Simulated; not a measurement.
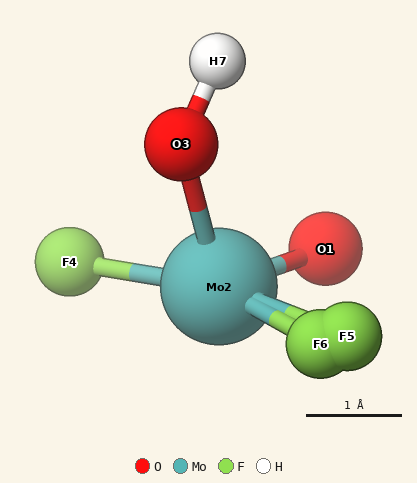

Figure 1. The structure as given in the input (ball-and-stick view, seen at a tilt; atoms are numbered from 1 in the order of the input). Sticks mark near contacts. Bond lengths as drawn: F–F 0.30 Å, F–Mo 1.85 to 2.05 Å, H–O 0.96 Å and Mo–O 1.64 to 1.85 Å.

## MoHO2F3: single-point calculation

- system: MoHO2F3
- method: RKS BLYP-d3bjatm/x2c-TZVPPall

Some settings of this run were made unusual or wrong on purpose. The geometry comes from this level: PBE0-D4/def2-TZVP.

Log
```
Functional definition: BLYP
  name "BLYP"
  cite "Becke, Phys. Rev. A 38, 3098 (1988) doi:10.1103/PhysRevA.38.3098"
  cite "Lee, Yang & Parr, Phys. Rev. B 37, 785 (1988) doi:10.1103/PhysRevB.37.785"
  parameter beta = 0.0042
  parameter a = 0.04918
  parameter b = 0.132
  parameter c = 0.2533
  parameter d = 0.349
  exchange = b88_x(beta = beta)
  correlation = lyp_c(a = a, b = b, c = c, d = d)
1360 factors; their error is unknown
mean field evaluation 1: about -121451.7956 eV, gradient 2.0e2 eV
mean field evaluation 2: about -119228.4351 eV, gradient 8.7e2 eV
mean field evaluation 4: about -121331.0640 eV, gradient 3.1e2 eV
mean field evaluation 8: about -121553.6412 eV, gradient 3.8e0 eV
mean field evaluation 16: about -121548.6857 eV, gradient 3.3e1 eV
mean field evaluation 32: about -121553.7610 eV, gradient 2.6e0 eV
a density is far from that of the atoms, so the factors are made again for it
1754 factors; integrals over basis functions are off by at most 9.8e-4 eV
mean field -121553.81241793 eV, -4467.0202142255 hartree, gradient 3.1e-5 eV, S^2 0.000000; 0 other end points of the search recorded, 0 dependent functions left out
reference -121553.81276415 eV, -4467.0202269491 hartree; 43, 43 occupied and 205, 205 virtual orbitals, 1754 factors
Total energy: -121554.13570809 eV, -4467.0320949198 hartree
Relativity: scalar
```

This output came from the following input.

The input
```yaml
crystal:
  periodic: [false, false, false]
  atoms:
    - {symbol: O, position_ang: [-1.375220, -0.627631, 0.834929]}
    - {symbol: Mo, position_ang: [-0.273725, 0.170453, -0.086471]}
    - {symbol: O, position_ang: [1.386294, -0.601528, 0.156958]}
    - {symbol: F, position_ang: [-0.420930, -0.733976, -1.692914]}
    - {symbol: F, position_ang: [0.232812, 1.536670, 1.352158]}
    - {symbol: F, position_ang: [0.232812, 1.536670, 1.052158]}
    - {symbol: H, position_ang: [1.577979, -1.355574, 0.723519]}
basis:
  gaussian: {orbitals: x2c-TZVPPall}
hamiltonian: {xc: {name: BLYP}, dispersion: d3bjatm}
```

Launched with:
```bash
dft run in.yaml --threads 4 --pin off --events-out ev --progress --plain --max-ram 10444MiB
```

Outcome

| quantity | value |
| --- | --- |
| outcome | converged |
| total energy | −121554.1357 eV |
| mean-field energy | −121553.8128 eV |
| dispersion energy | −0.3229 eV |
| SCF solution under orbital rotations | stable |
| hardware | 4 threads of AMD EPYC, 15 GiB of memory available, shared host |
| wall time | 7.5 s (CPU time 25 s) |
| peak memory | 0.72 GiB |

Diagnosis

The input was spoiled on purpose: two atoms are placed far too close. The run converged all the same; its numbers are those of the faulty input and shouldn't be used.
